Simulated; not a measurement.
# Al_Hf in HfO₂: formation energy and charge states

Al on a Hf site (Al_Hf) in HfO₂ (P2₁/c), in a supercell of 96 atoms. The total energies were computed with r²SCAN. Formation energies are given with chemical potentials of the pure elements. For Hf that is the Hf-rich limit. Other conditions shift all charge states alike, by an amount that depends on the compounds of Al too. The solid line is the lowest formation energy, dotted lines continue each charge state, and the slope is the charge.

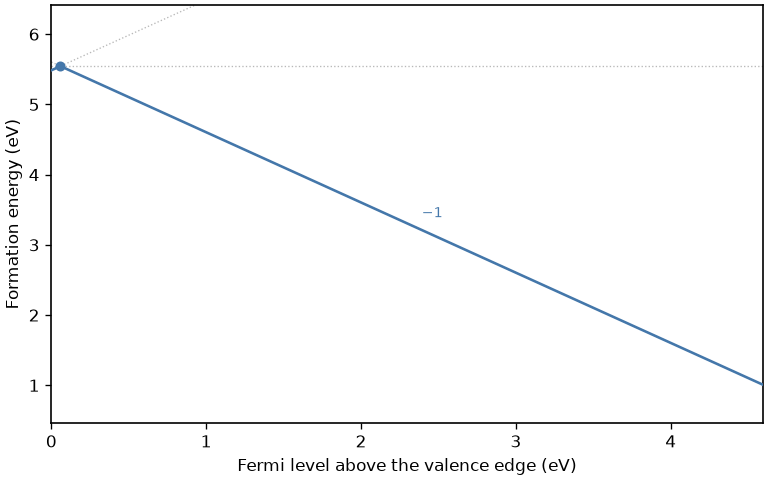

## Questions

1. Which charge state is the lowest with the Fermi level 2.8 eV above the valence edge, and what does the defect cost there?
2. Where is the level ε(+1/−1)?
3. Does it act as a donor or an acceptor when the Fermi level is in the middle of the gap?

## Answers

1. −1, at 2.80 eV.
2. 0.06 eV above the valence edge, which is 4.54 eV below the conduction edge.
3. As an acceptor: it is negatively charged.

Levels within about 0.2 eV of a band edge can't be told from shallow ones in a cell of 96 atoms. Charge states from +1 to −1 were run. Charged states carry corrections for the periodic images and the potential's zero, of up to 0.36 eV. The gap is 4.60 eV in r²SCAN, as a rule still less than the measured one. The chemical potential of Al is that of the pure element; where a compound with the host's elements holds it more firmly, the true limit is lower, which raises all these energies alike and leaves the levels alone.

Wall times in the study that this comes from, which may hold more runs than are used here, on shared hosts:

| run | level | formula | atoms | charge | k-mesh | cutoff | hardware | runs | wall time |
| --- | --- | --- | --- | --- | --- | --- | --- | --- | --- |
| relaxation of atoms | r2SCAN | Hf31AlO64 | 96 | -1 | 1×1×1 | 500 eV | 1 × NVIDIA H100 80GB HBM3 with 5 threads of AMD EPYC 7R13 (Zen 3) | 1 | 19 s |
| relaxation of atoms | r2SCAN, spin-polarised | Hf31AlO64 | 96 | 0 | 1×1×1 | 500 eV | 1 × NVIDIA H100 80GB HBM3 with 5 threads of AMD EPYC 7R13 (Zen 3) | 1 | 43 s |
| relaxation of atoms | r2SCAN | Hf31AlO64 | 96 | +1 | 1×1×1 | 500 eV | 1 × NVIDIA H100 80GB HBM3 with 5 threads of AMD EPYC 7R13 (Zen 3) | 1 | 21 s |
| relaxation of atoms | r2SCAN, spin-polarised | Hf31AlO64 | 96 | +1 | 1×1×1 | 500 eV | 1 × NVIDIA H100 80GB HBM3 with 5 threads of AMD EPYC 7R13 (Zen 3) | 1 | 38 s |
| relaxation of atoms | r2SCAN | HfO2 | 24 | 0 | 1×2×2 | 500 eV | 5 threads of AMD EPYC 7R13 (Zen 3) | 1 | 13 s |
| SCF and bands | r2SCAN | HfO2 | 12 | 0 | 6×6×6 | 500 eV | 5 threads of AMD EPYC 7R13 (Zen 3) | 2 | 55 to 57 s each |
| SCF, from a saved state | r2SCAN | Hf31AlO64 | 96 | -1 | 2×2×2 | 500 eV | 1 × NVIDIA H100 80GB HBM3 with 5 threads of AMD EPYC 7R13 (Zen 3) | 1 | 16 s |
| SCF, from a saved state | r2SCAN, spin-polarised | Hf31AlO64 | 96 | 0 | 2×2×2 | 500 eV | 1 × NVIDIA H100 80GB HBM3 with 5 threads of AMD EPYC 7R13 (Zen 3) | 3 | 13 to 14 s each |
| SCF and fields at the nuclei, from a saved state | r2SCAN, spin-polarised | Hf31AlO64 | 96 | 0 | 2×2×2 | 500 eV | 1 × NVIDIA H100 80GB HBM3 with 5 threads of AMD EPYC 7R13 (Zen 3) | 1 | 46 s |
| SCF, from a saved state | r2SCAN | Hf31AlO64 | 96 | +1 | 2×2×2 | 500 eV | 1 × NVIDIA H100 80GB HBM3 with 5 threads of AMD EPYC 7R13 (Zen 3) | 1 | 19 s |
| SCF and fields at the nuclei, from a saved state | r2SCAN, spin-polarised | Hf31AlO64 | 96 | +1 | 2×2×2 | 500 eV | 1 × NVIDIA H100 80GB HBM3 with 5 threads of AMD EPYC 7R13 (Zen 3) | 1 | 48 s |
| SCF | r2SCAN | HfO2 | 24 | 0 | 2×4×4 | 500 eV | 5 threads of AMD EPYC 7R13 (Zen 3) | 1 | 16 s |
| place-levels (post-processing) | r2SCAN | Hf31AlO64 | 96 | 0 | – | – | 5 threads of AMD EPYC 7R13 (Zen 3) | 1 | 0.62 s |

Each time is that of one step. Some steps read the files of earlier runs, which need not all be listed here.
